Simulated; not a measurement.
**Run report: MgS, geometry relaxation**

- system: MgS (2 atoms in the cell)
- method: DFT, r2SCAN, plane waves, PAW, no spin polarisation

The structure derives from a Materials Project entry. Figures and captions count atoms from 1; the log counts them from 0 in places.

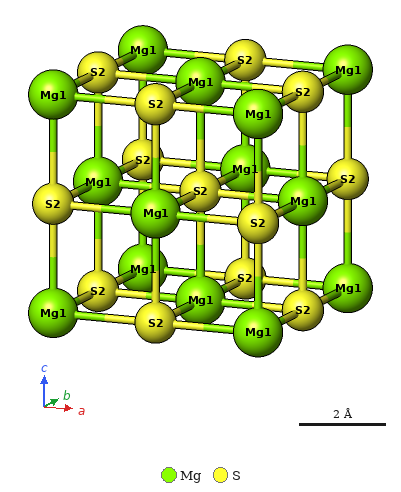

Fig. 1: The structure as given in the input (ball-and-stick view of the cell 4 times as large as that of the calculation, set on its symmetry axes, seen slightly off an axis; atoms are numbered from 1 in the order of the input). An atom can appear more than once, as a periodic image.

**Input**
```yaml
crystal:
  lattice:
    - [0.0, 2.6043975556, 2.6043975556]
    - [2.6043975556, 0.0, 2.6043975556]
    - [2.6043975556, 2.6043975556, 0.0]
  atoms:
    - { symbol: Mg, position: [0.0, 0.0, 0.0] }
    - { symbol: S, position: [0.5, 0.5, 0.5] }
basis:
  ecutwfc: 500
  precision: f64
kpoints:
  mp_grid: { grid: [8, 8, 8] }
hamiltonian:
  xc: r2scan
scf:
  occupations: { method: gaussian, width: 0.02 }
  initial_density: { chi_scale: 0.3 }
  eigensolver: { kind: davidson }
output:
  forces: true
  eigenvalues: true
  stress: true
relax:
  adjacent_minimum: "off"
  f_tol: 0.005
  max_steps: 80
  cell: { stress_tol: 0.05 }
```

Hardware: 8 threads of Arm Neoverse V2, 112 GiB of memory available, shared host.

Command:
```bash
dft run input.yaml --threads 8 --pin off --max-ram 16384MiB --backend cpu --events-out ev --progress --plain --runs-dir out
```

**What the program printed**
```
Engine: dft, aarch64-unknown-linux-gnu
Pseudopotentials: kind: paw
Pseudopotential: Mg, paw, valence charge 10, recommended cutoff 500 eV (meta_gga), Mg.paw
Pseudopotential: S, paw, valence charge 6, recommended cutoff 500 eV (meta_gga), S.paw
Functional definition: r2SCAN
  parameter k0 = 0.174
  parameter k1 = 0.065
  parameter a1 = 4.9479
  exchange = r2scan_x(k0 = k0, k1 = k1, a1 = a1)
  correlation = r2scan_c
Crystal: 2 atoms, lattice volume = 35.331 Å³
Basis set: ecut = 500 eV, 893 PW (Γ), exchange–correlation on 108×108×108 points (64 copies of the dense FFT grid, shifted against one another)
Bands: 12, of which v1, the nominal top of the filled ones, is band 8 counted from 1 (7 counted from 0)
Symmetry: 48 space group operations
Space group: Fm-3m (ITA 225), of the structure as read, at distance tolerance 3.3e-5 Å
k-points: 29 of 512
Non-local potential: Mg, projectors of the file, l = 0: 3, l = 1: 2, l = 2: 1
Non-local potential: S, projectors of the file, l = 0: 2, l = 1: 2, l = 2: 2
PAW form: soft (Blöchl's): semilocal exchange-correlation on the pseudo side does not see the compensation charge
PAW frozen core: Mg, regenerated for the run's functional (the file was generated under x = pbe(κ = 0.804, μ = 0.2195149727645171), c = pbe(β = 0.06672455060314922))
PAW frozen core: S, regenerated for the run's functional (the file was generated under x = pbe(κ = 0.804, μ = 0.2195149727645171), c = pbe(β = 0.06672455060314922))
PAW one-centre angular grid: Mg, 302 points (default); XC on 224 Gauss nodes
PAW one-centre angular grid: S, 302 points (default); XC on 160 Gauss nodes
Initial density: superposition of atomic densities (chi_scale 0.3, normalization cell, long waves kept (reshape's long-wave potential 0.00 eV rms))
Initial wavefunctions: pseudopotential atomic-orbital guess
Functional: x = r2scan, c = r2scan; τ floored in thin density (d = 2e-4 eV/Å³)
iter 1 solved again at ethr=2.11e-2 eV; its pass at ethr=1.00e-1 eV (dr2=3.37e0 eV) is discarded
SCF iter   1: F=—  HF=-2836.486490 eV  |F-HF|=—  |Δ(HF+E_count)|=         —  Δρ=1.05e-1  dr2=3.35e0  dr2_τ=5.93e-3  ethr=2.11e-2  ⟨swp⟩=2.4  Hψ=1912  notcnv=0
preconditioner: auto → none  [insulator: Δε(μ)=1.566 eV  Ē_g=11.821 eV  σ=0.020 eV  W_gap=1.00  n_scr=8 (ndim 8)  ℏωp=17.7 eV  f_vac=0.000  D(μ)=0.00/eV (n_scr^D=0)  ε∞_Penn≈3.2]
iter 2 solved again at ethr=1.79e-3 eV; its pass at ethr=2.09e-2 eV (dr2=2.87e-1 eV) is discarded
SCF iter   2: F=—  HF=-2835.467259 eV  |F-HF|=—  |Δ(HF+E_count)|=    1.02e0  Δρ=3.40e-2  dr2=2.85e-1  dr2_τ=2.21e-2  ethr=1.79e-3  ⟨swp⟩=2.2  Hψ=1602  notcnv=0  defer=2
SCF iter   3: F=—  HF=-2835.543947 eV  |F-HF|=—  |Δ(HF+E_count)|=   7.67e-2  Δρ=9.82e-3  dr2=2.12e-2  dr2_τ=2.37e-3  ethr=1.78e-3  ⟨swp⟩=3.2  Hψ=842  notcnv=0  defer=3
SCF iter   4: F=—  HF=-2835.574459 eV  |F-HF|=—  |Δ(HF+E_count)|=   3.05e-2  Δρ=1.83e-3  dr2=7.93e-4  dr2_τ=1.84e-5  ethr=1.33e-4  ⟨swp⟩=4.1  Hψ=984  notcnv=0  defer=8
SCF iter   5: F=—  HF=-2835.575944 eV  |F-HF|=—  |Δ(HF+E_count)|=   1.49e-3  Δρ=3.01e-4  dr2=2.60e-5  dr2_τ=4.79e-7  ethr=4.96e-6  ⟨swp⟩=3.3  Hψ=870  notcnv=0  defer=3
SCF iter   6: F=—  HF=-2835.575960 eV  |F-HF|=—  |Δ(HF+E_count)|=   1.64e-5  Δρ=2.76e-5  dr2=1.13e-7  dr2_τ=6.45e-8  ethr=1.62e-7  ⟨swp⟩=3.1  Hψ=641  notcnv=0  defer=3
SCF iter   7: F=-2835.575960 eV  HF=-2835.575960 eV  |F-HF|=1.45e-8  |Δ(HF+E_count)|=   2.54e-7  Δρ=8.40e-6  dr2=1.94e-8  dr2_τ=6.92e-9  ethr=7.06e-10  ⟨swp⟩=4.1  Hψ=951  notcnv=0  defer=2
SCF 1 converged in 7 iterations: F = -2835.575960 eV  dr2 = 1.94e-8
  Residual-converged pass: ⟨swp⟩=2.7  Hψ=611  notcnv=0  max |occ|·‖R‖ = 6.5e-6 eV (tolerance 6.7e-6 eV)  dr2=1.96e-8  dr2_τ=6.90e-9  dr2_onsite=5.44e-9  max |Δocc| = 0.0e0
  greatest PAW one-centre occupation: 1.000 electrons in one spin orbital (limit 2), on the Mg atom at site 0 (counted from 0), in its partial waves of l = 0
relax step   1: F+E_penalty+E_count = -2835.57596042 eV  Δ(F+E_penalty+E_count) = +0.000e0 eV  max|allowed force component| = 1.520e-30 eV/Å  Δτ_max = 0.0000 Å  P = -0.259 GPa  Ω = 35.331 Å³  (7 SCF iters, dr2 threshold 1.00e-7 eV, accepted)
Crystal: 2 atoms, lattice volume = 35.229 Å³
Initial density: handed on by an earlier stage of this run
Initial wavefunctions: those handed on with the density
iter 1 solved again at ethr=5.26e-7 eV; its pass at ethr=1.00e-1 eV (dr2=8.42e-5 eV) is discarded
SCF iter   1: F=—  HF=-2835.576045 eV  |F-HF|=—  |Δ(HF+E_count)|=         —  Δρ=1.86e-4  dr2=1.59e-5  dr2_τ=1.12e-5  ethr=5.26e-7  ⟨swp⟩=4.7  Hψ=1701  notcnv=0
preconditioner: auto → none  [insulator: Δε(μ)=3.458 eV  Ē_g=12.599 eV  σ=0.020 eV  W_gap=1.00  n_scr=8 (ndim 8)  ℏωp=17.7 eV  f_vac=0.000  D(μ)=0.00/eV (n_scr^D=0)  ε∞_Penn≈3.0]
SCF iter   2: F=—  HF=-2835.576071 eV  |F-HF|=—  |Δ(HF+E_count)|=   2.62e-5  Δρ=9.07e-5  dr2=2.68e-6  dr2_τ=1.98e-7  ethr=9.94e-8  ⟨swp⟩=3.0  Hψ=778  notcnv=0
iter 3 solved again at ethr=1.04e-9 eV; its pass at ethr=1.68e-8 eV (dr2=1.67e-7 eV) is discarded
SCF iter   3: F=—  HF=-2835.576071 eV  |F-HF|=—  |Δ(HF+E_count)|=   2.63e-7  Δρ=2.87e-5  dr2=1.74e-7  dr2_τ=3.03e-8  ethr=1.04e-9  ⟨swp⟩=2.9  Hψ=1240  notcnv=0
SCF iter   4: F=-2835.576072 eV  HF=-2835.576072 eV  |F-HF|=6.21e-9  |Δ(HF+E_count)|=   8.64e-8  Δρ=6.61e-6  dr2=4.79e-9  dr2_τ=5.64e-10  ethr=1.04e-9  ⟨swp⟩=2.8  Hψ=628  notcnv=0
SCF 2 converged in 4 iterations: F = -2835.576072 eV  dr2 = 4.79e-9
  Residual-converged pass: ⟨swp⟩=3.0  Hψ=706  notcnv=0  max |occ|·‖R‖ = 8.6e-6 eV (tolerance 8.6e-6 eV)  dr2=4.81e-9  dr2_τ=6.16e-10  dr2_onsite=3.10e-9  max |Δocc| = 0.0e0
relax step   2: F+E_penalty+E_count = -2835.57607154 eV  Δ(F+E_penalty+E_count) = -1.111e-4 eV  max|allowed force component| = 1.446e-30 eV/Å  Δτ_max = 0.0000 Å  P = -0.031 GPa  Ω = 35.229 Å³  energy of the carried Pulay correction = +1.859e-5 eV  (4 SCF iters, dr2 threshold 1.68e-7 eV, accepted)
Initial wavefunctions: pseudopotential atomic-orbital guess (no wavefunctions were taken with the density)
iter 1 solved again at ethr=2.07e-6 eV; its pass at ethr=1.00e-1 eV (dr2=3.31e-4 eV) is discarded
SCF iter   1: F=—  HF=-2835.576042 eV  |F-HF|=—  |Δ(HF+E_count)|=         —  Δρ=8.74e-6  dr2=1.34e-8  dr2_τ=6.85e-9  ethr=2.07e-6  ⟨swp⟩=8.2  Hψ=3035  notcnv=0
eigensolver tolerance schedule: the retry pair's looser diagonalisation over-reported the residual by 24664.67 of it (diagonalisation noise at 1.04 of the residual, at the tolerance the schedule requests for it); recorded, not acted on — ethr = c·dr2/N_el stays at c = 1.0e-1
preconditioner: auto → none  [insulator: Δε(μ)=3.462 eV  Ē_g=12.600 eV  σ=0.020 eV  W_gap=1.00  n_scr=8 (ndim 8)  ℏωp=17.7 eV  f_vac=0.000  D(μ)=0.00/eV (n_scr^D=0)  ε∞_Penn≈3.0]
SCF iter   2: F=—  HF=-2835.576042 eV  |F-HF|=—  |Δ(HF+E_count)|=   1.56e-7  Δρ=5.39e-6  dr2=7.39e-9  dr2_τ=1.93e-9  ethr=8.39e-11  ⟨swp⟩=4.8  Hψ=1046  notcnv=0
SCF iter   3: F=—  HF=-2835.576042 eV  |F-HF|=—  |Δ(HF+E_count)|=  5.38e-10  Δρ=2.90e-6  dr2=1.15e-9  dr2_τ=1.38e-10  ethr=4.62e-11  ⟨swp⟩=3.0  Hψ=633  notcnv=0
SCF iter   4: F=—  HF=-2835.576042 eV  |F-HF|=—  |Δ(HF+E_count)|=   1.64e-9  Δρ=9.30e-7  dr2=4.51e-10  dr2_τ=8.58e-11  ethr=7.17e-12  ⟨swp⟩=3.0  Hψ=690  notcnv=0
SCF iter   5: F=—  HF=-2835.576042 eV  |F-HF|=—  |Δ(HF+E_count)|=  1.54e-10  Δρ=3.27e-7  dr2=5.12e-11  dr2_τ=3.85e-12  ethr=2.82e-12  ⟨swp⟩=3.0  Hψ=639  notcnv=0
SCF iter   6: F=-2835.576042 eV  HF=-2835.576042 eV  |F-HF|=1.36e-12  |Δ(HF+E_count)|=  1.73e-11  Δρ=8.00e-8  dr2=3.03e-12  dr2_τ=2.59e-13  ethr=1.00e-12  ⟨swp⟩=2.3  Hψ=590  notcnv=0
SCF 3 converged in 6 iterations: F = -2835.576042 eV  dr2 = 3.03e-12
  Residual-converged pass: ⟨swp⟩=4.8  Hψ=1046  notcnv=0  max |occ|·‖R‖ = 9.8e-9 eV (tolerance 1.0e-8 eV)  dr2=2.76e-12  dr2_τ=1.98e-13  dr2_onsite=1.17e-13  max |Δocc| = 0.0e0
relax step   3: F+E_penalty+E_count = -2835.57604185 eV  Δ(F+E_penalty+E_count) = +2.969e-5 eV  max|allowed force component| = 2.794e-30 eV/Å  Δτ_max = 0.0000 Å  P = -0.031 GPa  Ω = 35.229 Å³  stress off target by 3.07e-2 GPa  SCF on the basis re-selected at this cell (its energy is not comparable with the rows above)  (6 SCF iters)
```

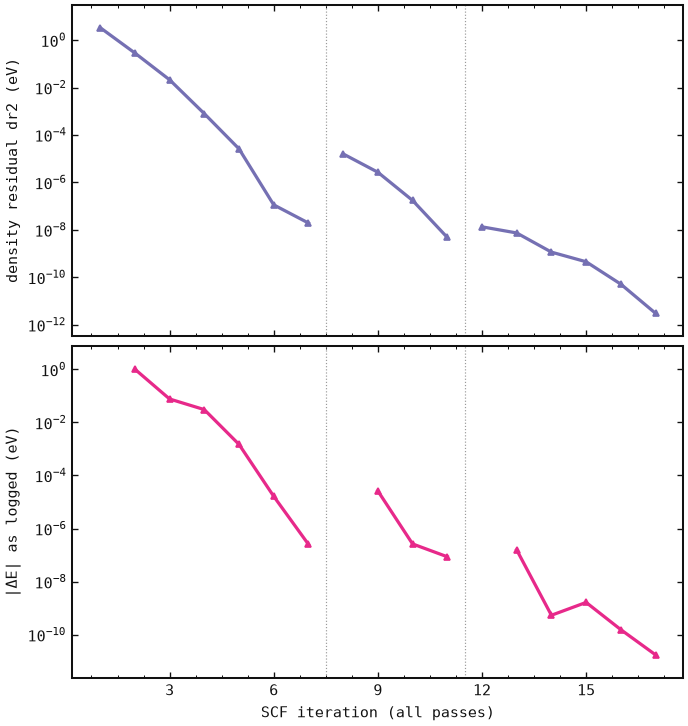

Fig. 2: Convergence of the self-consistent field: density residual dr2 and size of the energy change against the SCF iteration. The dotted lines part the SCF passes of the relaxation: geometry steps, rejected trials and re-solves on a re-selected basis. The passes take 7, 4 and 6 iterations.

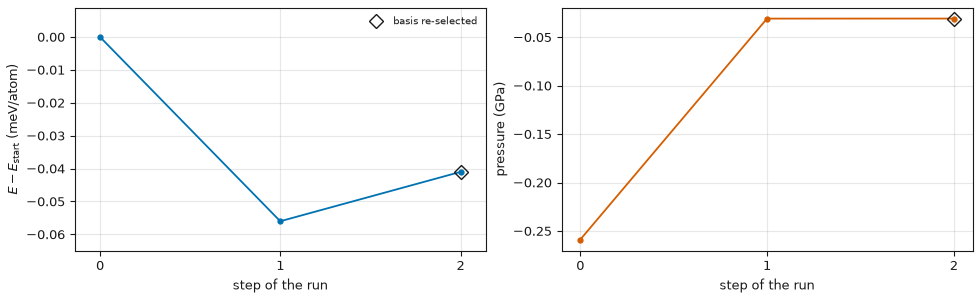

Fig. 3: Progress of the relaxation, step by step (the first geometry is step 0 here and step 1 in the log). No atom moves by more than 0.005 Å relative to the cell. Cell: a = b = c 5.209 → 5.204 Å (−0.1 %). Volume −0.3 %. The space group stays Fm-3m (No. 225). Over 1 geometry step the energy falls by 0.1 meV per atom. All forces vanish by symmetry, so only the cell relaxes. The pressure goes from −0.26 to −0.03 GPa. A last SCF at the same geometry on a re-selected plane-wave basis shifts the energy by +0.0 meV per atom.

```
basis re-selected at this cell: Δ(F+E_penalty+E_count) = +2.969e-5 eV, ΔP = +0.000 GPa vs the last step (what re-selecting the basis moved, of the pressure what is left beyond the Pulay correction that the steps carried, after the strain that the cell walked since its last selection, with what the two solves' SCF thresholds leave and, on support functions, any second-order correction that the steps lacked; it is no measure of the basis error at this ecutwfc). This SCF's stress stands 3.07e-2 GPa from its target on what of the cell is left free (relax.cell.stress_tol is 5.00e-2 GPa) and its largest allowed force component is 2.79e-30 eV/Å (relax.f_tol is 5.00e-3 eV/Å): within both
SCF converged after 6 iterations
Free energy (F): -2835.576042 eV
Harris-Foulkes:  -2835.576042 eV  (|F-HF|=1.36e-12)
Internal energy: -2835.576042 eV  (E = F + TS)
E sigma→0 (E₀):  -2835.576042 eV
Fermi energy:    7.886687 eV
--- Per-component energies (eV) ---
  E_band       = -349.434970
  E_kinetic    = 184.888398
  E_local      = -1667.306200  (includes V_loc(G=0)·N_el)
  E_nonlocal   = 123.581265
  E_hartree    = 594.002429
  E_xc         = -120.719387
  E_vxc        = -136.247434  (∫ρ·V_xc dr)
  E_paw        = -906.243307  (= ΣΔE_a)
  E_vpaw       = -49.341344  (= ΣTr[D̂ρ^β])
  E_aug_tail   = -0.000001  (compensation charges beyond the density's cutoff)
  E_vtau       = 6.985489  (kinetic-family band-sum trace: ∫τ·v_τ [+ j·A + Jᵃ·Aᵃ] dr)
  E_ewald      = -1043.643264
  E_core_change = -0.135975  (= ΣΔE_core)
  E_smearing   = -0.000000  (= −TS)
  E_closure    = -0.000000  (closes the sum)
  Σ components = -2835.576042   (vs F -2835.576042, Δ=0.00e0)
--- Forces (eV/Å), atoms counted from 1 ---
  atom   1  Mg    -0.00000000     0.00000000    -0.00000000
  atom   2  S      0.00000000    -0.00000000    -0.00000000
  max |Σ_I F_I| component: 5.46e-30 eV/Å
--- Stress (GPa, compression-positive) ---
       -0.030704      -0.000000      -0.000000
       -0.000000      -0.030704      -0.000000
       -0.000000      -0.000000      -0.030704
  P = ⅓ Tr σ = -0.0307 GPa (-0.307 kbar)
--- Band table (eV; the first three rows and the last of 29) ---
  k-point 0: bands = ["-71.3958", "-36.4944", "-36.4944", "-36.4944", "-7.0281", "6.1558", "6.1558", "6.1558", "10.7939", "14.6383", "14.6383", "14.6383"]
  k-point 1: bands = ["-71.3957", "-36.4953", "-36.4945", "-36.4945", "-6.8720", "5.1450", "6.0498", "6.0498", "11.5460", "14.3808", "14.9002", "14.9002"]
  k-point 2: bands = ["-71.3956", "-36.4977", "-36.4948", "-36.4948", "-6.4508", "3.3618", "5.8177", "5.8177", "11.8659", "14.5552", "14.5552", "15.2734"]
  k-point 28: bands = ["-71.3954", "-36.4985", "-36.4985", "-36.4969", "-5.2645", "2.8787", "2.8787", "3.8124", "12.0728", "14.7501", "14.7501", "14.9604"]
--- Relaxed structure (2 steps of the walk, 2 accepted, 1 SCFs on fresh bases) ---
  F+E_penalty+E_count = -2835.57604185 eV   max|allowed force component| = 2.794e-30 eV/Å   (the final SCF, on the basis selected at the relaxed cell)
  cell:  # Å, volume = 35.2288 Å³
    - [-1.7833802115134564e-34, 2.6018911991938785, 2.6018911991938785]
    - [2.6018911991938785, -1.5286116098686772e-34, 2.6018911991938785]
    - [2.6018911991938785, 2.6018911991938785, -4.331066227961252e-34]
  atoms:
    - { symbol: Mg, position: [-3.610798507454374e-38, 1.0832395522363123e-37, 2.0461191542241453e-37] }
    - { symbol: S, position: [0.5, 0.5, 0.5] }
```

**Trajectory as extended XYZ (Å, eV, eV/Å), 3 frames, from step=1 to step=3**
```
2
Lattice="0.0000 2.6044 2.6044 2.6044 0.0000 2.6044 2.6044 2.6044 0.0000" Properties=species:S:1:pos:R:3:forces:R:3 step=1 energy=-2835.57596 pressure_GPa=-0.26
Mg    0.0000    0.0000    0.0000    0.0000   0.0000   0.0000
S     2.6044    2.6044    2.6044    0.0000   0.0000   0.0000
2
Lattice="0.0000 2.6019 2.6019 2.6019 0.0000 2.6019 2.6019 2.6019 0.0000" Properties=species:S:1:pos:R:3:forces:R:3 step=2 energy=-2835.57607 pressure_GPa=-0.03
Mg    0.0000    0.0000    0.0000    0.0000   0.0000   0.0000
S     2.6019    2.6019    2.6019    0.0000   0.0000   0.0000
2
Lattice="0.0000 2.6019 2.6019 2.6019 0.0000 2.6019 2.6019 2.6019 0.0000" Properties=species:S:1:pos:R:3:forces:R:3 step=3 energy=-2835.57604 pressure_GPa=-0.03
Mg    0.0000    0.0000    0.0000    0.0000   0.0000   0.0000
S     2.6019    2.6019    2.6019    0.0000   0.0000   0.0000
```

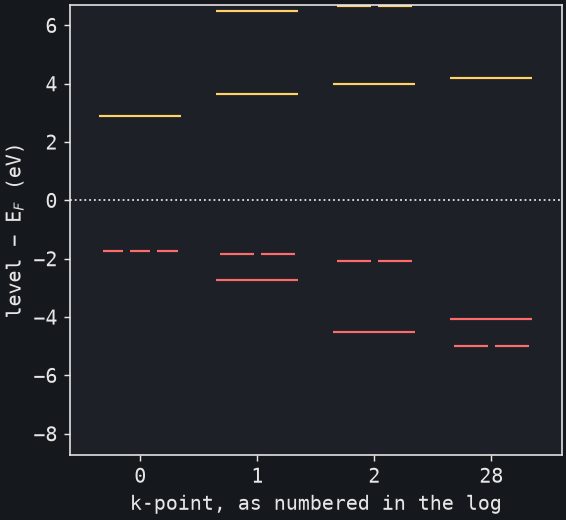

Fig. 4: Kohn–Sham levels near the Fermi level (dotted) at the few k-points that the log prints; levels within 0.02 eV of each other stand side by side. Among these points the highest filled and lowest empty levels are 4.64 eV apart; the gap on the full mesh, 3.46 eV, has an edge at a point that isn't printed.

**Results in brief**

```csv
quantity,value
outcome,converged
space group (tolerance 0.01 Å),Fm-3m (225)
electrons treated,16
free energy,−2835.5760 eV
Fermi energy,7.887 eV
gap on the k-point mesh,3.46 eV
pressure,−0.03 GPa
final volume,35.23 Å³
largest force (length of the vector) at the end,under 0.001 eV/Å
final cell,"a = 3.680 Å, b = 3.680 Å, c = 3.680 Å, α = 60.00°, β = 60.00°, γ = 60.00°"
wall time,1.3 s (CPU time 7.2 s)
peak memory,0.37 GiB
```

**Notes**

Settings chosen away from the usual ones: scf.initial_density.chi_scale set to 0.3; scf.eigensolver.kind set to davidson; basis.precision set to f64.
